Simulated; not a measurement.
Run report: Sr2H3I, band-structure calculation (part 1 of 2)

Sr2H3I (6 atoms in the cell), computed with DFT, r2SCAN, plane waves, PAW, no spin polarisation.

The structure derives from a Materials Project entry. The geometry comes from this level: r2SCAN (a point of a series of strains). It belongs to a series of runs on one base structure; here: hydrostatic strain +5.2%. Figures and captions count atoms from 1; the log counts them from 0 in places.

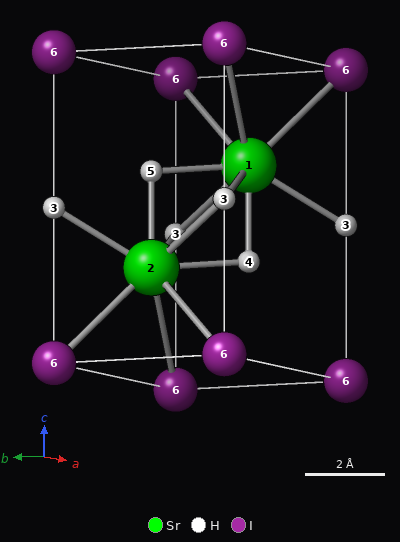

Figure 1. The input geometry (ball-and-stick view of the cell of the calculation, seen at an oblique angle; atoms are numbered from 1 in the order of the input). An atom can appear more than once, as a periodic image.

## The input
```yaml
crystal:
  lattice:
    - [4.4587562608, 0.0, 0.0]
    - [-2.2293781304, 3.8613961912, 0.0]
    - [0.0, 0.0, 8.0767020425]
  atoms:
    - { symbol: Sr, position: [0.6666666667, 0.3333333333, 0.6738579611] }
    - { symbol: Sr, position: [0.3333333333, 0.6666666667, 0.3261420389] }
    - { symbol: H, position: [0.0, 0.0, 0.5] }
    - { symbol: H, position: [0.6666666667, 0.3333333333, 0.3643172004] }
    - { symbol: H, position: [0.3333333333, 0.6666666667, 0.6356827996] }
    - { symbol: I, position: [0.0, 0.0, 0.0] }
kpoints:
  mp_grid: { grid: [12, 12, 4] }
  band_path:
    path:
      - [0.0, 0.0, 0.0]
      - [0.5, 0.0, 0.0]
      - [0.3333333333, 0.3333333333, 0.0]
      - [0.0, 0.0, 0.5]
      - [0.5, 0.0, 0.5]
      - [0.3333333333, 0.3333333333, 0.5]
      - [0.0, 0.0, 0.494792]
      - [0.166667, 0.171875, -0.5]
    npoints: 1
hamiltonian:
  xc: r2scan
scf:
  occupations: { method: fixed }
  n_extra_bands: 5
output:
  forces: true
  stress: true
  eigenvalues: true
  write_density: true
  write_potential: true
  elf: true
  volumetric_format: npy
```

Hardware: 4 threads of Arm Neoverse V1, 24 GiB of memory available, shared host.

Command:
```bash
dft run input.yaml --threads 4 --pin off --max-ram 4608MiB --backend cpu --events-out ev --progress --plain --runs-dir out
```

## The program's output
```
scf.n_extra_bands = 5 over 20 filled bands (N_el = 40.0): the run solves 25 bands
Engine: dft, aarch64-unknown-linux-gnu
Pseudopotentials: kind: paw
Pseudopotential: Sr, paw, valence charge 10, recommended cutoff 500 eV (meta_gga), Sr.paw
Pseudopotential: H, paw, valence charge 1, recommended cutoff 500 eV (meta_gga), H.paw
Pseudopotential: I, paw, valence charge 17, recommended cutoff 500 eV (meta_gga), I.paw
Functional definition: r2SCAN
  parameter k0 = 0.174
  parameter k1 = 0.065
  parameter a1 = 4.9479
  exchange = r2scan_x(k0 = k0, k1 = k1, a1 = a1)
  correlation = r2scan_c
Crystal: 6 atoms, lattice volume = 139.057 Å³
Basis set: ecut = 500 eV, 3527 PW (Γ), exchange–correlation on 144×144×240 points (64 copies of the dense FFT grid, shifted against one another)
Bands: 25, of which v1, the nominal top of the filled ones, is band 20 counted from 1 (19 counted from 0)
Symmetry: 12 space group operations
Space group: P-3m1 (ITA 164), of the structure as read, at distance tolerance 5.2e-5 Å
k-points: 69 of 576
Non-local potential: Sr, projectors of the file, l = 0: 3, l = 1: 2, l = 2: 2
Non-local potential: H, projectors of the file, l = 0: 2, l = 1: 1
Non-local potential: I, projectors of the file, l = 0: 2, l = 1: 2, l = 2: 2, l = 3: 2
PAW form: soft (Blöchl's): semilocal exchange-correlation on the pseudo side does not see the compensation charge
PAW frozen core: Sr, regenerated for the run's functional (the file was generated under x = pbe(κ = 0.804, μ = 0.2195149727645171), c = pbe(β = 0.06672455060314922))
PAW frozen core: I, regenerated for the run's functional (the file was generated under x = pbe(κ = 0.804, μ = 0.2195149727645171), c = pbe(β = 0.06672455060314922))
PAW one-centre angular grid: Sr, 302 points (default); XC on 160 Gauss nodes
PAW one-centre angular grid: H, 302 points (default); XC on 160 Gauss nodes
PAW one-centre angular grid: I, 590 points (default); XC on 160 Gauss nodes
Initial density: superposition of atomic densities (neutral atoms: chi_scale 0, normalization atom), corrected by the library's trained network
Initial wavefunctions: pseudopotential atomic-orbital guess
Functional: x = r2scan, c = r2scan; τ floored in thin density (d = 2e-4 eV/Å³)
SCF iter   1: F=—  HF=-14691.839895 eV  |F-HF|=—  |Δ(HF+E_count)|=         —  Δρ=3.63e-3  dr2=2.19e-2  dr2_τ=9.40e-3  ethr=1.77e-3  ⟨swp⟩=7.0  Hψ=7963  notcnv=0  defer=175
preconditioner: auto → Resta (q_TF=auto, 2.217 Å⁻¹)  ε∞=3.6  [insulator: Δε(μ)=2.521 eV  Ē_g=6.755 eV  n_scr=22 (ndim 8)  ℏωp=10.9 eV  f_vac=0.001  ε∞_Penn≈3.6]
SCF iter   2: F=—  HF=-14691.912749 eV  |F-HF|=—  |Δ(HF+E_count)|=   7.29e-2  Δρ=2.21e-3  dr2=8.49e-3  dr2_τ=2.64e-4  ethr=5.49e-5  ⟨swp⟩=4.0  Hψ=3824  notcnv=0  defer=205
SCF iter   3: F=—  HF=-14691.911952 eV  |F-HF|=—  |Δ(HF+E_count)|=   7.97e-4  Δρ=6.63e-4  dr2=3.82e-4  dr2_τ=4.68e-5  ethr=2.12e-5  ⟨swp⟩=4.0  Hψ=2941  notcnv=0  defer=204
SCF iter   4: F=—  HF=-14691.912201 eV  |F-HF|=—  |Δ(HF+E_count)|=   2.49e-4  Δρ=2.50e-4  dr2=5.37e-5  dr2_τ=3.15e-6  ethr=9.55e-7  ⟨swp⟩=2.5  Hψ=2513  notcnv=0  defer=205
SCF iter   5: F=—  HF=-14691.912172 eV  |F-HF|=—  |Δ(HF+E_count)|=   2.91e-5  Δρ=4.82e-5  dr2=4.09e-6  dr2_τ=1.32e-7  ethr=1.34e-7  ⟨swp⟩=2.3  Hψ=2551  notcnv=0  defer=204
SCF iter   6: F=-14691.912173 eV  HF=-14691.912173 eV  |F-HF|=2.39e-8  |Δ(HF+E_count)|=   5.63e-7  Δρ=7.58e-6  dr2=9.66e-8  dr2_τ=6.46e-9  ethr=2.50e-10  ⟨swp⟩=22.5  Hψ=21828  notcnv=0
SCF 1 converged in 6 iterations: F = -14691.912173 eV  dr2 = 9.66e-8
  greatest PAW one-centre occupation: 0.998 electrons in one spin orbital (limit 2), on the I atom at site 5 (counted from 0), in its partial waves of l = 2
NSCF: frozen V_eff on 8 k-points
SCF converged after 6 iterations
Free energy (F): -14691.912173 eV
Harris-Foulkes:  -14691.912173 eV  (|F-HF|=2.39e-8)
Internal energy: -14691.912173 eV  (E = F + TS)
E sigma→0 (E₀):  -14691.912173 eV
Fermi energy:    5.440006 eV
--- Per-component energies (eV) ---
  E_band       = -668.607342
  E_kinetic    = 714.296228
  E_local      = -3611.107373  (includes V_loc(G=0)·N_el)
  E_nonlocal   = 315.574931
  E_hartree    = 1464.285611
  E_xc         = -473.981236
  E_vxc        = -530.456226  (∫ρ·V_xc dr)
  E_paw        = -10272.043599  (= ΣΔE_a)
  E_vpaw       = -513.887736  (= ΣTr[D̂ρ^β])
  E_aug_tail   = -0.001244  (compensation charges beyond the density's cutoff)
  E_vtau       = 28.405853  (kinetic-family band-sum trace: ∫τ·v_τ [+ j·A + Jᵃ·Aᵃ] dr)
  E_ewald      = -2828.716472
  E_core_change = -0.219020  (= ΣΔE_core)
  E_smearing   = -0.000000  (= −TS)
  E_closure    = 0.000000  (closes the sum)
  Σ components = -14691.912173   (vs F -14691.912173, Δ=0.00e0)
--- Forces (eV/Å), atoms counted from 1 ---
  atom   1  Sr     0.00000000     0.00000000    -0.00224586
  atom   2  Sr     0.00000000     0.00000000     0.00224586
  atom   3  H      0.00000000     0.00000000     0.00000000
  atom   4  H      0.00000000     0.00000000    -0.00184546
  atom   5  H     -0.00000000    -0.00000000     0.00184546
  atom   6  I      0.00000000    -0.00000000     0.00000000
  max |Σ_I F_I| component: 1.31e-31 eV/Å
--- Stress (GPa, compression-positive) ---
       -3.964813       0.000000       0.000000
        0.000000      -3.964813       0.000000
       -0.000000       0.000000      -3.527779
  P = ⅓ Tr σ = -3.8191 GPa (-38.191 kbar)
--- Band table (eV; the first three rows and the last of 69) ---
  k-point 0: bands = ["-40.8074", "-40.8001", "-40.8001", "-40.7684", "-40.7684", "-31.1867", "-31.1556", "-12.7273", "-12.4949", "-12.4949", "-12.4845", "-12.4330", "-12.4330", "-8.0093", "0.7688", "1.2642", "3.1192", "3.2106", "3.2106", "5.3804", "8.8783", "8.8783", "8.8949", "8.8949", "8.9671"]
  k-point 1: bands = ["-40.8074", "-40.8001", "-40.8001", "-40.7684", "-40.7684", "-31.1866", "-31.1556", "-12.7200", "-12.4949", "-12.4949", "-12.4929", "-12.4329", "-12.4329", "-8.0051", "0.4479", "1.7764", "2.9497", "3.2071", "3.2071", "5.4088", "8.7565", "8.7565", "8.7596", "9.1024", "9.1024"]
  k-point 2: bands = ["-40.8074", "-40.8001", "-40.8001", "-40.7684", "-40.7684", "-31.1866", "-31.1556", "-12.7123", "-12.5019", "-12.4950", "-12.4950", "-12.4328", "-12.4328", "-8.0010", "0.2732", "2.4356", "2.4871", "3.2036", "3.2036", "5.4400", "8.5039", "8.6923", "8.6923", "9.3129", "9.3129"]
  k-point 68: bands = ["-40.8072", "-40.8001", "-40.8001", "-40.7682", "-40.7682", "-31.1646", "-31.1646", "-12.6660", "-12.6660", "-12.5953", "-12.4841", "-12.4667", "-12.4667", "-7.7431", "1.8430", "1.8430", "1.9958", "2.7602", "2.7602", "3.1655", "8.9417", "8.9498", "8.9498", "10.0201", "10.0201"]
```

## File bands.tsv
```
# k_distance	band_0	band_1	band_2	band_3	band_4	band_5	band_6	band_7	band_8	band_9	band_10	band_11	band_12	band_13	band_14	band_15	band_16	band_17	band_18	band_19	band_20	band_21	band_22	band_23	band_24
# fermi_ev = 5.440006
# lock_threshold_ev = 1e-6
# [0, 0, 0] at k_distance = 0.000000
# [0.5, 0, 0] at k_distance = 0.813590
# [0.3333333333, 0.3333333333, 0] at k_distance = 1.283316
# [0, 0, 0.5] at k_distance = 2.300109
# [0.5, 0, 0.5] at k_distance = 3.113699
# [0.3333333333, 0.3333333333, 0.5] at k_distance = 3.583426
# [0, 0, 0.494792] at k_distance = 4.522887
# [0.166667, 0.171875, -0.5] at k_distance = 5.432014
# levels_relative_to = fermi_ev
# free_energy_ev = -14691.912173
# largest_residual_norms_ev = 4.650e-4 4.791e-4 1.641e-3 1.404e-3 1.725e-3 3.602e-3 2.955e-3 3.152e-3 3.179e-3 3.682e-3 3.851e-3 2.905e-3 3.738e-3 2.357e-3 1.704e-3 1.924e-3 1.017e-3 7.918e-4 1.169e-3 1.935e-3 1.136e-3 1.394e-3 5.939e-3 1.924e-3 2.308e-3
0.000000	-46.247395	-46.240083	-46.240083	-46.208385	-46.208385	-36.626665	-36.595560	-18.167276	-17.934884	-17.934884	-17.924503	-17.872963	-17.872963	-13.449308	-4.671224	-4.175811	-2.320803	-2.229403	-2.229403	-0.059614	3.438268	3.438268	3.454931	3.454931	3.527071
0.813590	-46.247243	-46.240172	-46.240106	-46.208355	-46.208078	-36.610506	-36.600222	-18.125454	-18.116296	-17.975529	-17.928233	-17.926641	-17.881366	-13.212768	-4.212154	-3.434312	-2.823195	-2.659330	-2.641714	-2.285306	3.079235	3.819432	3.843620	4.035891	4.432729
1.283316	-46.247224	-46.240149	-46.240149	-46.208194	-46.208194	-36.604645	-36.604645	-18.103594	-18.103594	-18.041018	-17.918062	-17.909247	-17.909247	-13.183858	-3.687658	-3.687658	-3.363956	-2.513310	-2.513310	-2.411752	2.733124	2.733124	3.768507	4.889290	5.195286
2.300109	-46.247399	-46.240084	-46.240084	-46.208388	-46.208388	-36.626586	-36.595643	-18.152273	-17.941900	-17.935003	-17.935003	-17.872842	-17.872842	-13.440966	-5.166851	-3.004421	-2.952889	-2.236398	-2.236398	0.000000	3.063864	3.252285	3.252285	3.872918	3.872918
3.113699	-46.247239	-46.240170	-46.240104	-46.208349	-46.208076	-36.610465	-36.600260	-18.130049	-18.117495	-17.974611	-17.926955	-17.921577	-17.882304	-13.214043	-4.083692	-3.533249	-2.974583	-2.692607	-2.655028	-2.091476	2.797338	3.186936	3.572131	4.218578	4.931145
3.583426	-46.247221	-46.240145	-46.240145	-46.208194	-46.208194	-36.604644	-36.604644	-18.105976	-18.105976	-18.035355	-17.924085	-17.906720	-17.906720	-13.183080	-3.596973	-3.596973	-3.444215	-2.679773	-2.679773	-2.274463	3.501664	3.509756	3.509756	4.580052	4.580052
4.522887	-46.247399	-46.240084	-46.240084	-46.208388	-46.208388	-36.626586	-36.595643	-18.152278	-17.941895	-17.935003	-17.935003	-17.872842	-17.872842	-13.440968	-5.166772	-3.007508	-2.949893	-2.236396	-2.236396	-0.000018	3.064000	3.252316	3.252316	3.872783	3.872783
5.432014	-46.247296	-46.240136	-46.240102	-46.208350	-46.208206	-36.617586	-36.597293	-18.135229	-18.056588	-17.978608	-17.909704	-17.899109	-17.887385	-13.299340	-4.333196	-3.488400	-2.967738	-2.652183	-2.567010	-1.444999	2.503752	3.912064	4.021283	4.037981	4.260899
```

## File rho_z.tsv
```
# z_ang	rho[e/angstrom^3]
# format = dft-planar-average/11
# lattice	4.458756261	0.000000000	0.000000000
# lattice	-2.229378130	3.861396191	0.000000000
# lattice	0.000000000	0.000000000	8.076702042
# sites	6
# site	38	2.229378130	1.287132064	5.442549971
# site	38	0.000000000	2.574264127	2.634152072
# site	1	0.000000000	0.000000000	4.038351021
# site	1	2.229378130	1.287132064	2.942481477
# site	1	0.000000000	2.574264127	5.134220566
# site	53	0.000000000	0.000000000	0.000000000
0.000000	9.585968e-1
0.134612	8.973396e-1
0.269223	7.331822e-1
0.403835	5.226967e-1
0.538447	3.399089e-1
0.673059	2.299719e-1
0.807670	1.746258e-1
0.942282	1.363731e-1
1.076894	1.057404e-1
1.211505	8.371388e-2
1.346117	7.060243e-2
1.480729	6.781820e-2
1.615340	7.815800e-2
1.749952	1.059218e-1
1.884564	1.542602e-1
2.019176	2.205424e-1
2.153787	2.924949e-1
2.288399	3.532069e-1
2.423011	3.931538e-1
2.557622	4.168070e-1
2.692234	4.328071e-1
```

The r2SCAN single point behind this (6 atoms in its input) took 11 s (wall time) on 4 threads of Arm Neoverse V1. The machine was shared with other jobs. The program was a development build.
